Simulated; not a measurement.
# How the field shapes the ²⁷Al line of Al₂O₃

Corundum (Al₂O₃) in the trigonal space group R3̄c. The field gradients at the nuclei come from a PBE calculation by the program. ²⁷Al has spin 5/2. Drawn is its central transition under fast spinning, to second order in the quadrupolar coupling, with 0.25 ppm of broadening; dotted lines mark the isotropic shift.

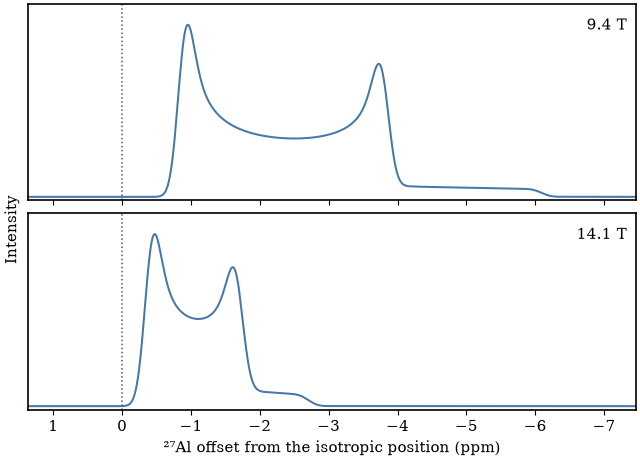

| site | neighbours | atoms in the computed cell | C_Q (MHz) | η |
| --- | --- | --- | --- | --- |
| Al | six O at 1.85 to 1.97 Å | 4 | 2.10 | 0.00 |

The steps and horns of the line aren't separate sites; they belong to crystallites turned differently against the field. The second-order effect pulls the line to the right of its isotropic position, the centre of gravity of Al by 2.4 ppm at 9.4 T and by 1.1 ppm at 14.1 T. In ppm it falls with the square of the field, so the line also narrows by the same factor, 2.2. Measured: C_Q = 2.38 MHz, against 2.10 MHz here, in “\it Ab initio 27Al NMR chemical shifts and quadrupolar parameters for Al2O3 phases and their precursors” (2011, arXiv:1110.0231), which quotes earlier work.

Cost of the run (SCF and fields at the nuclei, PBE, Al2O3, 10 atoms, k-mesh 4×4×4, cutoff 420 eV): 0.5 s of wall time on 4 threads of Intel Xeon at 2.60GHz (Ice Lake), shared host.
